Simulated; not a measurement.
# CaMn₂O₄: spin-wave dispersion

CaMn₂O₄, triclinic, space group P1̄ (No. 2), with a = 3.285 Å, b = 4.993 Å, c = 5.861 Å, α = 68.0°, β = 80.5° and γ = 82.2°. Magnons computed with LDA with a Hubbard term (U − J = 4.0 eV on Mn, a chosen value on which the result depends), from exchange couplings between the atomic moments.

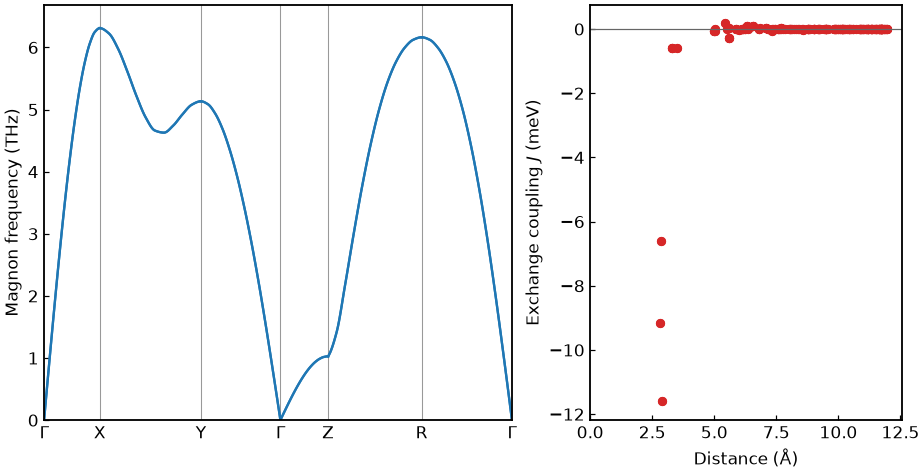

The order computed is antiferromagnetic, with moments of 3.25 μB on Mn. It is the lowest of the few orders that were tried for this material, which needn't be the order found in nature. Two branches, one for each magnetic atom of the cell and coinciding, reach up to 6.31 THz, at X. From Γ towards X the energy starts out roughly in proportion to the wavevector, as it should in an antiferromagnet. The right-hand panel shows the strongest couplings. The largest, −11.6 meV between Mn atoms 2.91 Å apart, favours antiparallel moments. Energies are minus the sum of J e·e′ over all pairs, each counted twice, with unit vectors e. The energy of a magnon is set by couplings divided by the moment that turns. Here that is 4.0 μB an atom, more than the 3.2 μB inside the region counted as the atom: part of the spin density lies outside it. Spin–orbit coupling, which would open a small gap at Γ, is left out.

Whether CaMn₂O₄ takes this structure at room conditions isn't tested here.

The run (SCF, exchange couplings and bands, from a saved state, LDA+U, spin-polarised, CaMn2O4, 7 atoms, k-mesh 8×6×4, cutoff 420 eV) took 35 min on 4 threads of Arm Neoverse V1, shared host. The earlier runs whose files it reads are not counted.
